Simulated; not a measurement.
A structure file:

Space group P6_3/mmc (No. 194). a = 2.674 Å, b = 2.674 Å, c = 4.226 Å, α = 90.00°, β = 90.00°, γ = 120.00°
| atom | site | symmetry | x | y | z |
| --- | --- | --- | --- | --- | --- |
| Ru | 2c | -6m2 | 0.3333 | 0.6667 | 0.2500 |

Give a crystallographic description of this input.

Answer. The element is ruthenium. It belongs to space group P6_3/mmc (No. 194) and has a primitive hexagonal lattice. Its structure type: hexagonal close-packed (Mg type). The cell holds two atoms. Each Ru atom is coordinated by twelve Ru in an anticuboctahedral arrangement at 2.62 to 2.67 Å. The bonds build a three-dimensional framework.

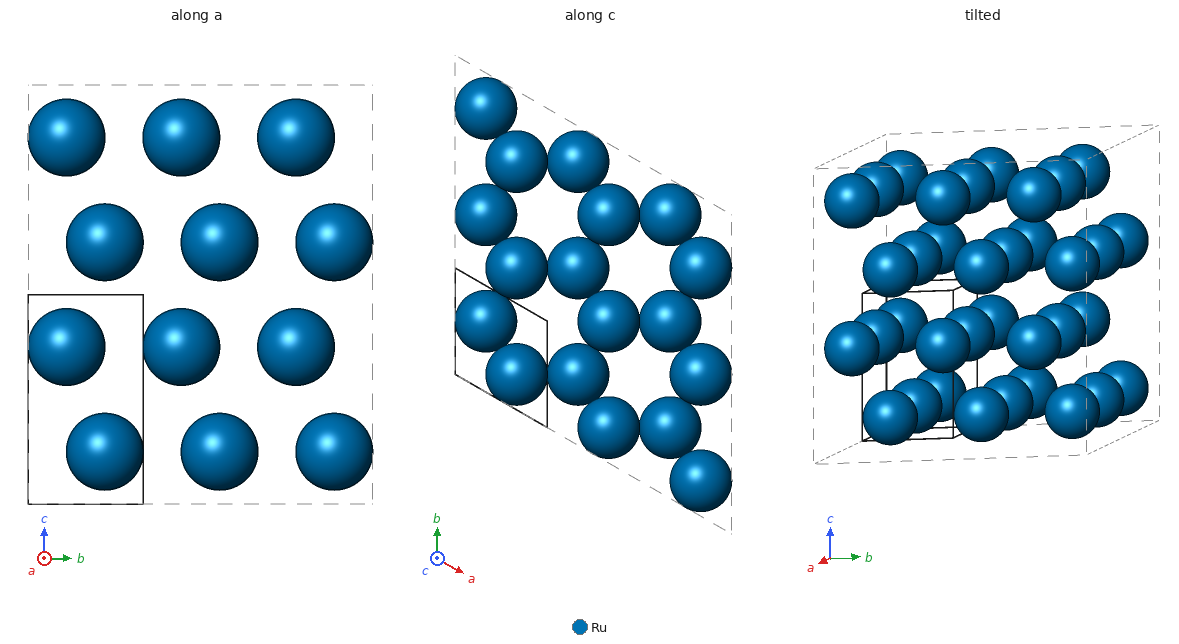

The image is a spheres-only drawing of a crystal, viewed along the a axis, along the c axis and slightly off an axis. The solid box is one conventional unit cell, and 3×3×2 cells are shown.

The model was built from a structure based on an entry of the Materials Project. Earlier steps of the study may have refined or changed the cell and positions. It went into a calculation with the program.

The LDA single point behind this (2 atoms in its input) took 0.92 s on 4 threads of Arm Neoverse V2, with a peak memory of 0.32 GiB. Command: `dft run input.yaml --threads 4 --pin off --max-ram 8192MiB --backend cpu --events-out ev --progress --plain --runs-dir out`. The host was shared with other jobs. The program was a development build.
